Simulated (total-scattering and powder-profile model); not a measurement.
# Distances between atoms in CdI₂: the function G(r)

CdI₂ (space group P3̄m1, No. 164), with a = 4.286 Å and c = 29.107 Å (computed by DFT). The reduced pair distribution function G(r) below was computed from this structure for neutrons, with data up to Q = 25 Å⁻¹.

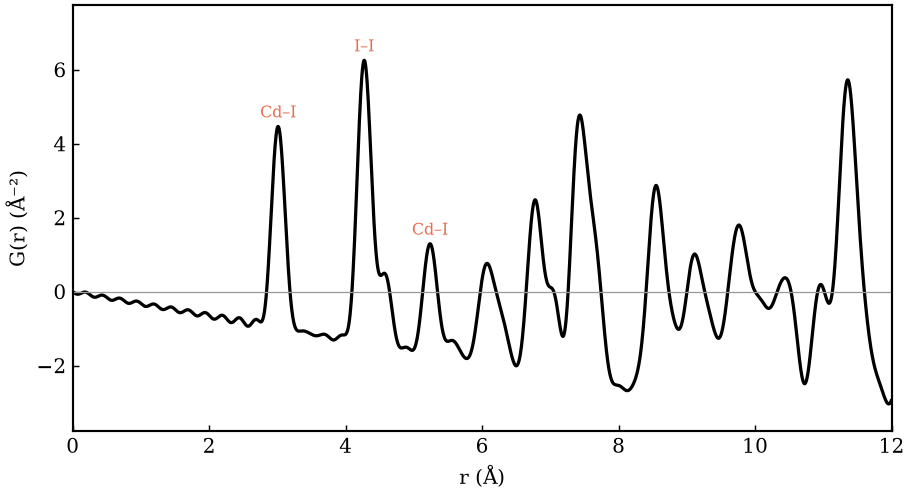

Cd–I pairs make the first peak, at 3.01 Å. In the structure Cd has on average six I neighbours at 3.01 Å. Next come I–I pairs at 4.23 to 4.29 Å and Cd–Cd pairs at 4.29 Å. Below the first distance there are no pairs, so G(r) falls along −4πρ₀r, here with ρ₀ = 0.026 atoms/Å³; the ripples on that line and between the peaks come from the cut at Q = 25 Å⁻¹.
